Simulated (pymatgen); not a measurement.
# What a change of the lattice constants does to the lines of CaNi₅H

CaNi₅H, orthorhombic, space group Cmmm (No. 65); a = 4.896 Å, b = 8.920 Å and c = 3.902 Å (computed by DFT). Kinematic patterns for Cu Kα₁ radiation (1.5406 Å), computed for this cell and for copies with all axes scaled by −1.0 % and +1.0 %.

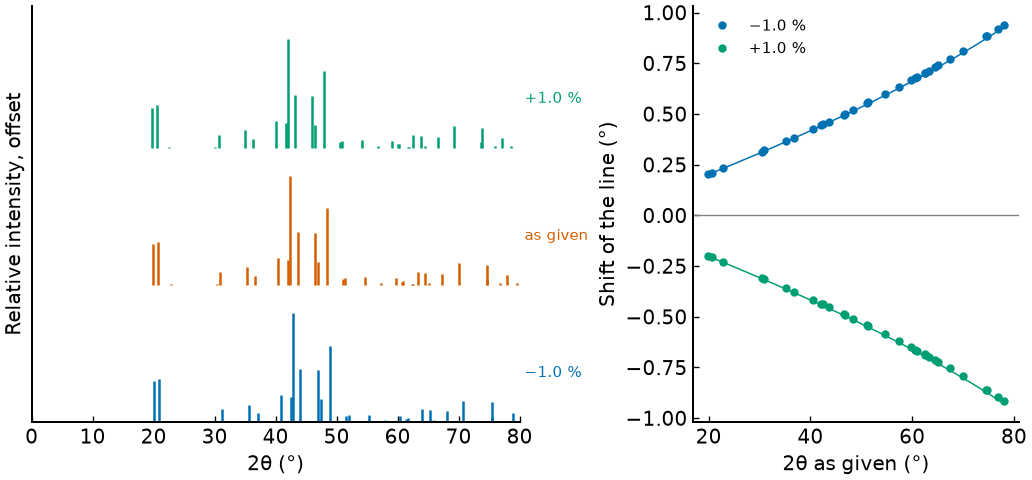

When every axis shrinks by 1.0 %, (020) at 19.89° moves by 0.20° and (400) at 78.00° by 0.94°. Differentiating Bragg's law gives Δ(2θ) = −2 tan θ · Δd/d (the curves on the right), so the same strain shifts lines at high angles most. That's why lattice constants are best taken from them. The structure is taken as given: this run doesn't tell whether it is the form that the compound takes at room conditions.

Run times and hardware (pymatgen, X-ray powder pattern, CaNi5H): 3 runs, 1.2 s each, on 1 thread of Arm Neoverse V2, shared host.
